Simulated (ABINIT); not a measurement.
## Positron calculation, with input and output: CaC₂ (part 1 of 2)

The run: positron calculation of CaC₂ (I4/mmm, 3 atoms in the cell). Method and program: Kohn-Sham DFT of a periodic cell, LDA, JTH PAW LDA v2.0, no spin polarisation (ABINIT 10.8.3).

The structure derives from a Materials Project entry.

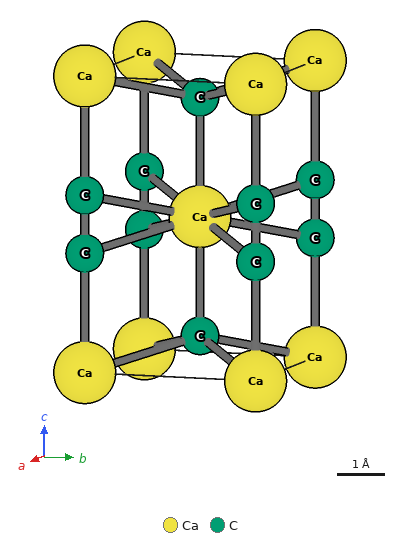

**Figure 1.** The input geometry (ball-and-stick view of the cell 2 times as large as that of the calculation, set on its symmetry axes, seen slightly off an axis). An atom can appear more than once, as a periodic image.

Input:
```
# Datasets
ndtset 2

# Pseudopotentials
pp_dirpath "./"
pseudos "Ca.LDA_PW-JTH.xml, C.LDA_PW-JTH.xml"

# Structure
acell 3*1.0
rprim
    -3.6552945961     3.6552945961     6.0511132689
     3.6552945961    -3.6552945961     6.0511132689
     3.6552945961     3.6552945961    -6.0511132689
ntypat 2
znucl 20 6
natom 3
typat 1 2 2
xred
            0.0            0.0            0.0
   0.4021072800   0.4021072800            0.0
   0.5978927200   0.5978927200            0.0

# Plane-wave basis
ecut 14.0
pawecutdg 28.0
pawovlp -1

# Exchange and correlation
ixc 7

# SCF cycle
nstep 80

# Output
iomode 3
prteig 0
prtebands 0
prtwf 0

# Dataset 1: electrons
kptopt1 1
ngkpt1 7 7 7
nshiftk1 1
shiftk1 0.0 0.0 0.0
nband1 13
occopt1 3
tsmear1 0.05 eV
tolvrs1 1.0e-10
prtden1 1

# Dataset 2: positron in the electrons' density
positron2 1
ixcpositron2 31
getden2 1
kptopt2 0
nkpt2 1
kpt2 0.0 0.0 0.0
nband2 1
occopt2 2
occ2 1.0
posocc2 1.0
toldfe2 1.0e-7
nline2 10
nnsclo2 2
optforces2 0
optstress2 0
prtden2 0
```

Hardware: 1 thread of Arm Neoverse V1, 112 GiB of memory available, shared host.

Launched with:
```bash
abinit run.abi > log 2>&1
```

Output:
```
.Version 10.8.3 of ABINIT
 DATASET    1 : space group I4/m m m (#139); Bravais tI (body-center tetrag.)
================================================================================
 Values of the parameters that define the memory need for DATASET  1.
     intxc =       0    ionmov =       0      iscf =      17    lmnmax =      18
     lnmax =       6     mgfft =      30  mpssoang =       3    mqgrid =    3001
     natom =       3  nloc_mem =       2    nspden =       1   nspinor =       1
    nsppol =       1      nsym =      16    n1xccc =       1    ntypat =       2
    occopt =       3   xclevel =       1
       mpw =         818          nfft =       27000          nkpt =          40
 PAW method is used; the additional fine FFT grid is defined by:
   mgfftf=        40    nfftf =     64000
================================================================================
================================================================================

 DATASET    2 : space group I4/m m m (#139); Bravais tI (body-center tetrag.)
================================================================================
 Values of the parameters that define the memory need for DATASET  2.
     intxc =       0    ionmov =       0      iscf =      17    lmnmax =      18
     lnmax =       6     mgfft =      30  mpssoang =       3    mqgrid =    3001
     natom =       3  nloc_mem =       2    nspden =       1   nspinor =       1
    nsppol =       1      nsym =      16    n1xccc =       1    ntypat =       2
    occopt =       2   xclevel =       1
       mpw =         400          nfft =       27000          nkpt =           1
 PAW method is used; the additional fine FFT grid is defined by:
   mgfftf=        40    nfftf =     64000
================================================================================
================================================================================

--------------------------------------------------------------------------------
------------- Echo of variables that govern the present computation ------------
--------------------------------------------------------------------------------
 -outvars: echo values of preprocessed input variables --------
            acell      1.0000000000E+00  1.0000000000E+00  1.0000000000E+00 Bohr
              amu      4.00780000E+01  1.20110000E+01
             ecut      1.40000000E+01 Hartree
           getden1          0
           getden2          1
              ixc           7
      ixcpositron1          1
      ixcpositron2         31
           jdtset        1    2
           kptopt1          1
           kptopt2          0
         kptrlatt        7    0    0      0    7    0      0    0    7
          kptrlen1     5.11741243E+01
          kptrlen2     3.00000000E+01
            natom           3
            nband1         13
            nband2          1
           ndtset           2
            ngfft          30      30      30
          ngfftdg          40      40      40
             nkpt1         40
             nkpt2          1
            nline1          4
            nline2         10
           nnsclo1          0
           nnsclo2          2
            nstep          80
             nsym          16
           ntypat           2
           occopt1          3
           occopt2          2
        optforces1          2
        optforces2          0
        optstress1          1
        optstress2          0
        pawecutdg      2.80000000E+01 Hartree
          pawovlp     -1.0000000000E+00
         positron1          0
         positron2          1
           prtden1          1
           prtden2          0
        prtebands           0
           prteig           0
            prtwf           0
            rprim     -3.6552945961E+00  3.6552945961E+00  6.0511132689E+00
                       3.6552945961E+00 -3.6552945961E+00  6.0511132689E+00
                       3.6552945961E+00  3.6552945961E+00 -6.0511132689E+00
           shiftk1     0.00000000E+00  0.00000000E+00  0.00000000E+00
           shiftk2     5.00000000E-01  5.00000000E-01  5.00000000E-01
          spgroup         139
           toldfe1     0.00000000E+00 Hartree
           toldfe2     1.00000000E-07 Hartree
           tolvrs1     1.00000000E-10
           tolvrs2     0.00000000E+00
           tsmear1     1.83746611E-03 Hartree
           tsmear2     1.00000000E-02 Hartree
            typat      1  2  2
           useylm           1
           xangst      0.0000000000E+00  0.0000000000E+00  0.0000000000E+00
                       3.8719148130E-17 -1.8986798674E-17  2.5751844822E+00
                       1.1344377451E-16 -8.4103773281E-17  3.8290379984E+00
            xcart      0.0000000000E+00  0.0000000000E+00  0.0000000000E+00
                       7.3168585795E-17 -3.5879849502E-17  4.8663933951E+00
                       2.1437766451E-16 -1.5893309766E-16  7.2358331427E+00
             xred      0.0000000000E+00  0.0000000000E+00  0.0000000000E+00
                       4.0210728000E-01  4.0210728000E-01  5.1006471999E-18
                       5.9789272000E-01  5.9789272000E-01  7.5841447788E-18
            znucl       20.00000    6.00000

================================================================================

 chkinp: Checking input parameters for consistency, jdtset=   1.

 chkinp: Checking input parameters for consistency, jdtset=   2.

================================================================================
== DATASET  1 ==================================================================

--- !DatasetInfo
iteration_state: {dtset: 1, }
dimensions: {natom: 3, nkpt: 40, mband: 13, nsppol: 1, nspinor: 1, nspden: 1, mpw: 818, }
cutoff_energies: {ecut:  14.0, pawecutdg:  28.0, }
electrons: {nelect:   1.80000000E+01, charge:   0.00000000E+00, occopt:   3.00000000E+00, tsmear:   1.83746611E-03, }
meta: {optdriver: 0, ionmov: 0, optcell: 0, iscf: 17, paral_kgb: 0, }
...

 Exchange-correlation functional for the present dataset will be:
  LDA: Perdew-Wang 92 LSD fit to Ceperley-Alder data - ixc=7
  J.P.Perdew and Y.Wang, PRB 45, 13244 (1992)

 Real(R)+Recip(G) space primitive vectors, cartesian coordinates (Bohr,Bohr^-1):
 R(1)= -3.6552946  3.6552946  6.0511133  G(1)=  0.0000000  0.1367879  0.0826294
 R(2)=  3.6552946 -3.6552946  6.0511133  G(2)=  0.1367879  0.0000000  0.0826294
 R(3)=  3.6552946  3.6552946 -6.0511133  G(3)=  0.1367879  0.1367879  0.0000000
 Unit cell volume ucvol=  3.2340002E+02 bohr^3
 Angles (23,13,12)=  1.25317110E+02  1.25317110E+02  8.10134475E+01 degrees

 Coarse grid specifications (used for wave-functions):

 getcut: wavevector=  0.0000  0.0000  0.0000  ngfft=  30  30  30
         ecut(hartree)=     14.000   => boxcut(ratio)=   2.24019

 getcut : COMMENT -
  Note that boxcut > 2.2 ; recall that boxcut=Gcut(box)/Gcut(sphere) = 2
  is sufficient for exact treatment of convolution.
  Such a large boxcut is a waste : you could raise ecut
  e.g. ecut=   17.564619 Hartrees makes boxcut=2

 Fine grid specifications (used for densities):

 getcut: wavevector=  0.0000  0.0000  0.0000  ngfft=  40  40  40
         ecut(hartree)=     28.000   => boxcut(ratio)=   2.11160

--- Pseudopotential description ------------------------------------------------
- pspini: atom type   1  psp file is ./Ca.LDA_PW-JTH.xml
 Pseudopotential format is: paw10
 basis_size (lnmax)=  6 (lmn_size= 18), orbitals=   0   0   1   1   2   2
 Spheres core radius: rc_sph= 1.91415326
 Shapefunction is SIN type: shapef(r)=[sin(pi*r/rshp)/(pi*r/rshp)]**2
 Radius for shape functions =  1.70813664
 Compensation charge density is not taken into account in XC energy/potential

- pspini: atom type   2  psp file is ./C.LDA_PW-JTH.xml
 Pseudopotential format is: paw10
 basis_size (lnmax)=  4 (lmn_size=  8), orbitals=   0   0   1   1
 Spheres core radius: rc_sph= 1.50736703
 Shapefunction is SIN type: shapef(r)=[sin(pi*r/rshp)/(pi*r/rshp)]**2
 Radius for shape functions =  1.30052589
 Compensation charge density is not taken into account in XC energy/potential

   4.53059438E+02                                ecore*ucvol(ha*bohr**3)
--------------------------------------------------------------------------------

================================================================================

--- !BeginCycle
iteration_state: {dtset: 1, }
solver: {iscf: 17, nstep: 80, nline: 4, wfoptalg: 10, }
tolerances: {tolvrs: 1.00E-10, }
...

     iter   Etot(hartree)      deltaE(h)  residm     nres2
 ETOT  1  -48.636177150482    -4.864E+01 2.679E-01 1.793E+01
 ETOT  2  -48.602467149096     3.371E-02 2.000E-02 1.417E+00
 ETOT  3  -48.599926869327     2.540E-03 4.642E-03 1.694E-01
 ETOT  4  -48.599710676274     2.162E-04 5.268E-03 5.685E-03
 ETOT  5  -48.599721985090    -1.131E-05 4.212E-03 3.449E-04
 ETOT  6  -48.599722803585    -8.185E-07 3.244E-03 1.532E-05
 ETOT  7  -48.599722804446    -8.614E-10 1.696E-03 2.590E-06
 ETOT  8  -48.599722805541    -1.095E-09 1.149E-03 1.366E-07
 ETOT  9  -48.599722804991     5.500E-10 5.118E-04 2.328E-08
 ETOT 10  -48.599722804950     4.087E-11 4.021E-04 2.481E-10
 ETOT 11  -48.599722804952    -1.265E-12 1.854E-04 8.181E-11

 At SCF step   11       nres2   =  8.18E-11 < tolvrs=  1.00E-10 =>converged.

 Cartesian components of stress tensor (hartree/bohr^3)
  sigma(1 1)=  1.94258073E-04  sigma(3 2)=  0.00000000E+00
  sigma(2 2)=  1.94258073E-04  sigma(3 1)=  0.00000000E+00
  sigma(3 3)=  2.23388027E-04  sigma(2 1)=  0.00000000E+00

--- !ResultsGS
iteration_state: {dtset: 1, }
comment   : Summary of ground state results
lattice_vectors:
- [ -3.6552946,   3.6552946,   6.0511133, ]
- [  3.6552946,  -3.6552946,   6.0511133, ]
- [  3.6552946,   3.6552946,  -6.0511133, ]
lattice_lengths: [   7.95854,    7.95854,    7.95854, ]
lattice_angles: [125.317, 125.317,  81.013, ] # degrees, (23, 13, 12)
lattice_volume:   3.2340002E+02
convergence: {deltae: -1.265E-12, res2:  8.181E-11, residm:  1.854E-04, diffor: null, }
etotal    :  -4.85997228E+01
entropy   :   0.00000000E+00
fermie    :   1.16785713E-01
cartesian_stress_tensor: # hartree/bohr^3
- [  1.94258073E-04,   0.00000000E+00,   0.00000000E+00, ]
- [  0.00000000E+00,   1.94258073E-04,   0.00000000E+00, ]
- [  0.00000000E+00,   0.00000000E+00,   2.23388027E-04, ]
pressure_GPa:  -6.0009E+00
xred      :
- [  0.0000E+00,   0.0000E+00,   0.0000E+00, Ca]
- [  4.0211E-01,   4.0211E-01,   5.1006E-18,  C]
- [  5.9789E-01,   5.9789E-01,   7.5841E-18,  C]
cartesian_forces: # hartree/bohr
- [ -1.58192765E-19,  -1.58192765E-19,  -0.00000000E+00, ]
- [  3.14729676E-19,   3.14729676E-19,  -3.97931497E-03, ]
- [ -1.56536911E-19,  -1.56536911E-19,   3.97931497E-03, ]
force_length_stats: {min:   2.23718354E-19, max:   3.97931497E-03, mean:   2.65287665E-03, }
...

 Integrated electronic density in atomic spheres:
 ------------------------------------------------
 Atom  Sphere_radius  Integrated_density
    1        1.91415          7.40481528
    2        1.50737          2.59812145
    3        1.50737          2.59812145

================================================================================

 ----iterations are completed or convergence reached----

 Mean square residual over all n,k,spin=   26.890E-07; max=  18.539E-05
 reduced coordinates (array xred) for    3 atoms
       0.000000000000      0.000000000000      0.000000000000
       0.402107280000      0.402107280000      0.000000000000
       0.597892720000      0.597892720000      0.000000000000
 rms dE/dt=  1.9661E-02; max dE/dt=  2.4079E-02; dE/dt below (all hartree)
    1       0.000000000000      0.000000000000      0.000000000000
    2       0.024079285622      0.024079285622     -0.024079285622
    3      -0.024079285622     -0.024079285622      0.024079285622

 cartesian coordinates (angstrom) at end:
    1      0.00000000000000     0.00000000000000     0.00000000000000
    2      0.00000000000000    -0.00000000000000     2.57518448220684
    3      0.00000000000000    -0.00000000000000     3.82903799843773
```

Time and hardware: the ABINIT run behind this (3 atoms in its input) needed 19 s of wall time on one thread of Arm Neoverse V1. The machine was shared with other jobs, which can slow a run.
